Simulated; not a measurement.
Single-point calculation of YSb

YSb (Fm-3m, 2 atoms in the cell), computed with DFT PBE, scalar-relativistic, plane waves, PAW; levels and slopes on a dense k mesh at the converged density, no spin polarisation.

The structure derives from an entry of the Crystallography Open Database. Figures and captions count atoms from 1; the log counts them from 0 in places.

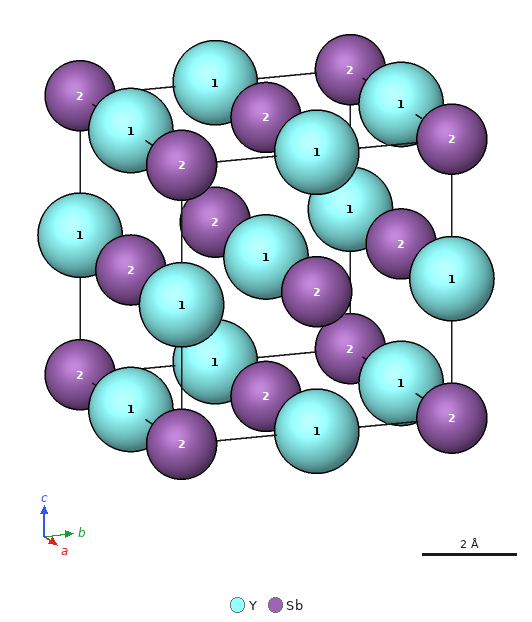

**Figure 1.** The structure (spheres-only view of the cell 4 times as large as that of the calculation, set on its symmetry axes, seen slightly off an axis; atoms are numbered from 1 in the order of the input).

### Input file
```yaml
crystal:
  lattice:
    - [0.0, 3.095, 3.095]
    - [3.095, 0.0, 3.095]
    - [3.095, 3.095, 0.0]
  atoms:
    - { symbol: "Y", position: [0.5, 0.5, 0.5] }
    - { symbol: Sb, position: [0.0, 0.0, 0.0] }
basis:
  ecutwfc: 420
kpoints:
  mp_grid: { grid: [12, 12, 12] }
hamiltonian:
  xc: pbe
scf:
  occupations: { method: gaussian, width: 0.05 }
output:
  forces: true
  eigenvalues: true
  eigenstates:
    nscf_kmesh: { grid: [36, 36, 36] }
    top_band: c6
    de_dk: true
    localisation: true
  stress: true
checkpoint:
  write: ck
  compress: false
  write_wavefunctions: false
  write_every: 100000
```

Hardware: 2 threads of Intel Xeon @ 2.70GHz, 189 GiB of memory available, shared host.

Run as:
```bash
dft run input.yaml --threads 2 --pin off --max-ram 5120MiB --backend cpu --events-out ev --progress --plain --runs-dir out
```

### What the program printed
```
Engine: dft, x86_64-unknown-linux-gnu
Pseudopotentials: kind: paw
Pseudopotential: Y, paw, valence charge 11, recommended cutoff 420 eV (normal), Y.paw
Pseudopotential: Sb, paw, valence charge 15, recommended cutoff 420 eV (normal), Sb.paw
Functional definition: PBE
  parameter kappa = 0.804
  parameter beta = 0.06672455060314922
  exchange = pbe_x(kappa = kappa, mu = beta*pi^2/3)
  correlation = pbe_c(beta = beta)
Crystal: 2 atoms, lattice volume = 59.294 Å³
Basis set: ecut = 420 eV, 1139 PW (Γ), exchange–correlation on 60×60×60 points (8 copies of the dense FFT grid, shifted against one another)
Bands: 17, of which v1, the nominal top of the filled ones, is band 13 counted from 1 (12 counted from 0)
Symmetry: 48 space group operations
Space group: Fm-3m (ITA 225), of the structure as read, at distance tolerance 3.9e-5 Å
k-points: 72 of 1728
Non-local potential: Y, projectors of the file, l = 0: 3, l = 1: 2, l = 2: 2, l = 3: 1
Non-local potential: Sb, projectors of the file, l = 0: 2, l = 1: 2, l = 2: 2, l = 3: 2
PAW form: soft (Blöchl's): semilocal exchange-correlation on the pseudo side does not see the compensation charge
PAW one-centre angular grid: Y, 590 points (default); XC on 64 Gauss nodes
PAW one-centre angular grid: Sb, 590 points (default); XC on 64 Gauss nodes
Initial density: superposition of atomic densities (neutral atoms: chi_scale 0, normalization atom), corrected by the library's trained network
Initial wavefunctions: pseudopotential atomic-orbital guess
Functional: x = pbe(κ = 0.804, μ = 0.2195149727645171), c = pbe(β = 0.06672455060314922)
SCF iter   1: F=—  HF=-10335.520846 eV  |F-HF|=—  |Δ(HF+E_count)|=         —  Δρ=1.11e-3  dr2=8.43e-4  ethr=1.77e-3  ⟨swp⟩=6.0  Hψ=6183  notcnv=0
preconditioner: auto → none  [insulator: Δε(μ)=0.117 eV  Ē_g=6.415 eV  σ=0.050 eV  W_gap=0.66  n_scr=14 (ndim 8)  ℏωp=13.6 eV  f_vac=0.000  D(μ)=0.29/eV (n_scr^D=0)  ε∞_Penn≈5.5]
SCF iter   2: F=—  HF=-10335.519997 eV  |F-HF|=—  |Δ(HF+E_count)|=   8.49e-4  Δρ=6.42e-4  dr2=2.78e-4  ethr=3.24e-6  ⟨swp⟩=2.4  Hψ=2850  notcnv=0
SCF iter   3: F=—  HF=-10335.519948 eV  |F-HF|=—  |Δ(HF+E_count)|=   4.93e-5  Δρ=3.26e-4  dr2=2.88e-5  ethr=1.07e-6  ⟨swp⟩=3.0  Hψ=1947  notcnv=0
SCF iter   4: F=—  HF=-10335.519992 eV  |F-HF|=—  |Δ(HF+E_count)|=   4.43e-5  Δρ=8.39e-5  dr2=2.69e-6  ethr=1.11e-7  ⟨swp⟩=2.0  Hψ=2084  notcnv=0
SCF iter   5: F=—  HF=-10335.519991 eV  |F-HF|=—  |Δ(HF+E_count)|=   8.17e-7  Δρ=2.37e-5  dr2=2.54e-7  ethr=1.04e-8  ⟨swp⟩=2.0  Hψ=2036  notcnv=0
SCF iter   6: F=—  HF=-10335.519991 eV  |F-HF|=—  |Δ(HF+E_count)|=   1.77e-8  Δρ=5.47e-6  dr2=1.15e-8  ethr=9.76e-10  ⟨swp⟩=2.0  Hψ=2084  notcnv=0
SCF iter   7: F=—  HF=-10335.519991 eV  |F-HF|=—  |Δ(HF+E_count)|=   5.06e-9  Δρ=3.44e-7  dr2=2.61e-11  ethr=4.42e-11  ⟨swp⟩=2.0  Hψ=2084  notcnv=0
SCF iter   8: F=-10335.519991 eV  HF=-10335.519991 eV  |F-HF|=3.64e-12  |Δ(HF+E_count)|=  2.55e-11  Δρ=4.37e-8  dr2=8.63e-13  ethr=1.00e-12  ⟨swp⟩=6.0  Hψ=5170  notcnv=0
SCF 1 converged in 8 iterations: F = -10335.519991 eV  dr2 = 8.63e-13
  greatest PAW one-centre occupation: 0.995 electrons in one spin orbital (limit 2), on the Sb atom at site 1 (counted from 0), in its partial waves of l = 2
```

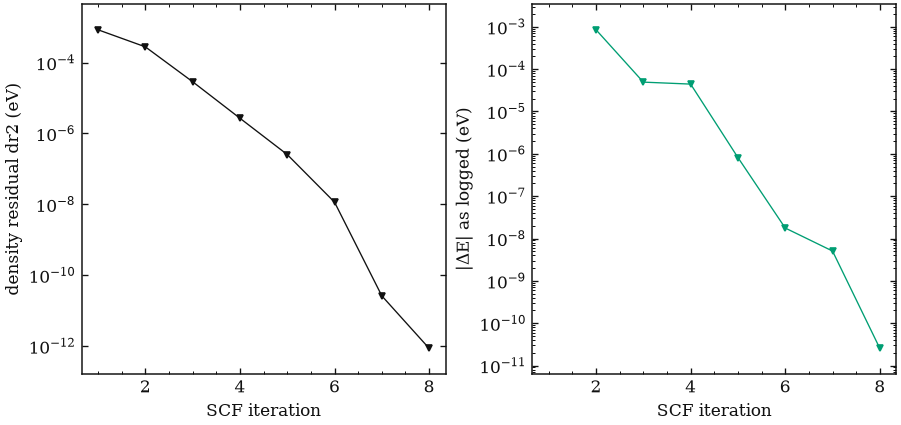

**Figure 2.** Convergence of the self-consistent field: density residual dr2 and size of the energy change against the SCF iteration. The residual falls at every step.

```
NSCF: frozen V_eff on 1240 k-points
SCF converged after 8 iterations
Free energy (F): -10335.519991 eV
Harris-Foulkes:  -10335.519991 eV  (|F-HF|=3.64e-12)
Internal energy: -10335.519627 eV  (E = F + TS)
E sigma→0 (E₀):  -10335.519809 eV
Entropy (-TS):   -0.000365 eV (-0.182 meV/atom)
Fermi energy:    10.063494 eV
--- Per-component energies (eV) ---
  E_band       = -271.679613
  E_kinetic    = 513.242878
  E_local      = -2216.035935  (includes V_loc(G=0)·N_el)
  E_nonlocal   = 413.009756
  E_hartree    = 932.854406
  E_xc         = -312.733050
  E_vxc        = -296.726714  (∫ρ·V_xc dr)
  E_paw        = -7402.421691  (= ΣΔE_a)
  E_vpaw       = -550.878455  (= ΣTr[D̂ρ^β])
  E_aug_tail   = 0.000002  (compensation charges beyond the density's cutoff)
  E_ewald      = -2263.435992
  E_smearing   = -0.000365  (= −TS)
  E_closure    = 0.000000  (closes the sum)
  Σ components = -10335.519991   (vs F -10335.519991, Δ=0.00e0)
--- Forces (eV/Å), atoms counted from 1 ---
  atom   1  Y      0.00000000    -0.00000000    -0.00000000
  atom   2  Sb    -0.00000000     0.00000000     0.00000000
  max |Σ_I F_I| component: 4.22e-29 eV/Å
--- Stress (GPa, compression-positive) ---
        0.420068      -0.000000      -0.000000
        0.000000       0.420068      -0.000000
       -0.000000      -0.000000       0.420068
  P = ⅓ Tr σ = 0.4201 GPa (4.201 kbar)
--- Band table (eV; the first three rows and the last of 72) ---
  k-point 0: bands = ["-32.8590", "-17.9615", "-17.9615", "-17.9290", "-17.9290", "-17.9290", "-12.8222", "-12.8222", "-12.8222", "0.1804", "10.7517", "10.7517", "10.7517", "11.1277", "11.1277", "11.1277", "11.7134"]
  k-point 1: bands = ["-32.8587", "-17.9620", "-17.9620", "-17.9290", "-17.9288", "-17.9288", "-12.8290", "-12.8217", "-12.8217", "0.2528", "9.9424", "10.2200", "10.2200", "11.2742", "11.2742", "11.4865", "12.2892"]
  k-point 2: bands = ["-32.8578", "-17.9633", "-17.9633", "-17.9289", "-17.9283", "-17.9283", "-12.8473", "-12.8201", "-12.8201", "0.4619", "8.8085", "9.5466", "9.5466", "11.5121", "11.5121", "11.6808", "13.2811"]
  k-point 71: bands = ["-32.8529", "-17.9649", "-17.9592", "-17.9273", "-17.9273", "-17.9234", "-12.8784", "-12.8784", "-12.8471", "1.5415", "7.6203", "7.6203", "7.7957", "12.3610", "12.3610", "12.7903", "13.5843"]
--- Fermi surface from the table of eigenstates, both spin states counted (twice the sheets' area in a run without spin) ---
  How far the three rows differ hints at the mesh's error and does not bound it.
  reading                E - E_F (eV)   area (Å⁻²)  resistivity times mean free path along x, y, z (Ω·m²), under one mean free path over the surface
  by tetrahedra               -0.0060        5.343  5.7214e-15  5.7214e-15  5.7214e-15
  by the states' slopes       -0.0090        5.488  5.5703e-15  5.5703e-15  5.5703e-15
  on every second point       -0.0004        5.023  6.0869e-15  6.0869e-15  6.0869e-15
```

### Summary

| quantity | value |
| --- | --- |
| outcome | converged |
| space group (tolerance 0.01 Å) | Fm-3m (225) |
| electrons treated | 26 |
| free energy | −10335.5200 eV |
| Fermi energy | 10.063 eV |
| pressure | 0.42 GPa |
| largest force (length of the vector) | under 0.001 eV/Å |
| wall time | 28 s (CPU time 51 s) |
| peak memory | 0.9 GiB |
